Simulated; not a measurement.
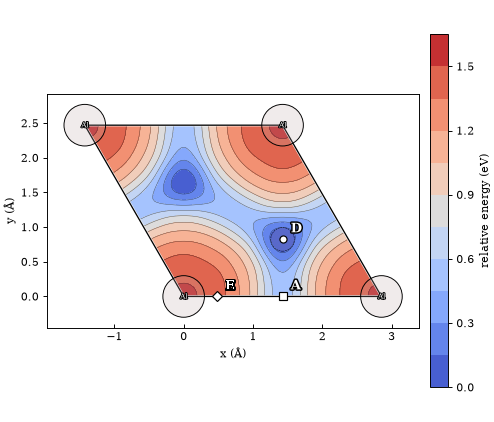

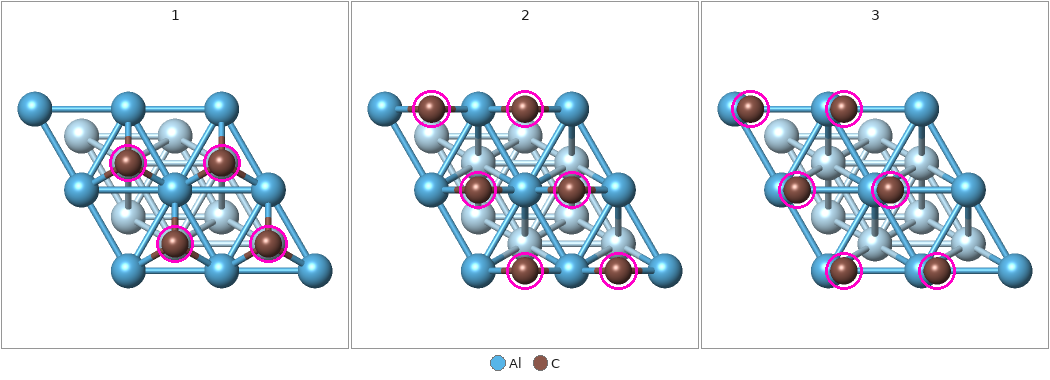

C on an Al(001) slab cut from the P6_3/mmc phase, its upper half relaxed before the scan (9 atoms of substrate and one adsorbate in a 1 × 1 cell). C is moved over the surface cell; relaxed at each place: the height of the adsorbate's atoms; substrate rigid; the origin of the map has the adsorbate above Al9. Places are given modulo a cell vector. The map is drawn in real space over the plane of the surface. The scan uses a 6 × 6 grid; 10 points were computed and 26 follow by symmetry. All energies are given in eV relative to the lowest grid point. With one adsorbate in each 1 × 1 cell, its nearest image is 2.9 Å away, so neighbouring adsorbates interact. All numbers below come from DFT PBE, scalar-relativistic, plane waves, PAW. Settings: cutoff 420 eV, k-mesh 9×9×1, gaussian smearing 0.1 eV, no spin polarisation.

In the figure: filled contours, labelled circles for the atoms of the top layer and small ones for the second layer, the outline of one cell of the plane, lettered points. Between grid points the surface is interpolated. The numbered pictures are the structures at these points, in random order. Rings mark the moved atoms.

Which structure belongs to which point?

A is structure 2: a bridge site between two Al atoms, (3/6, 0/6) of the cell vectors, 0.52 eV; D is structure 1: a threefold hollow over a second-layer Al atom, (4/6, 2/6) of the cell vectors, 0.00 eV; E is structure 3: (1/6, 0/6) of the cell vectors [nearest 1 Al at 1.98 Å], 1.42 eV.

PAW datasets: the set soft_1.

Cost: the run behind this (10 atoms in its input) took 12 min of wall time on one thread of Arm Neoverse V1. Launch command: `dft run input.yaml --threads 1 --pin off --max-ram 3072MiB --backend cpu --events-out ev --progress --plain --runs-dir out`. The host was shared, so the time is rough. The program was a development build.
